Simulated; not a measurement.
# Surface bands of Sr(110)

A film of Sr (space group Fm3̄m) with (110) faces, 8 atomic planes thick (a = 6.085 Å and b = 4.303 Å in the plane). Dots are coloured by the share of each state in the outer layers of the two faces and the vacuum beyond; lines join the levels by number. Taken from an LDA calculation by the program (a plane-wave cutoff of 420 eV and 6 × 10 × 1 k-points). Zero is the Fermi level.

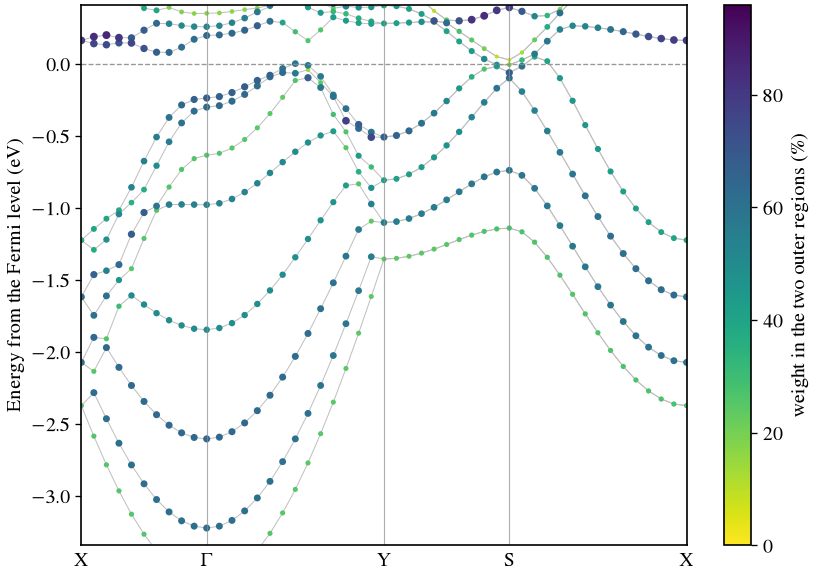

The most surface-bound level at the labelled points is the one at 0.16 eV at X, with 79 % of its weight in the two outer regions.

| point | energy (eV) | weight in the two outer regions (%) | weight in the middle region (%) |
| --- | --- | --- | --- |
| X | 0.16 | 79 | 5 |
| S | 0.39 | 78 | 6 |

A surface state looks like this in a slab calculation. With only 8 planes, though, a film level with a node in the middle can look much the same. For comparison, half of all levels shown have more than 53 % of their weight in the outer regions and more than 18 % in the middle one. In a film of 8 planes other surface states can reach the middle too and so miss this list.

Bulk bands come out as bundles of lines, one for each standing wave across the film, where a thick crystal would show a filled area. Spin–orbit coupling is left out.

Measured cost: 49 s on 4 threads of Arm Neoverse V1, shared host (SCF, states at listed k-points, fields at the nuclei and DOS, LDA, Sr, 8 atoms, k-mesh 6×10×1, cutoff 420 eV).
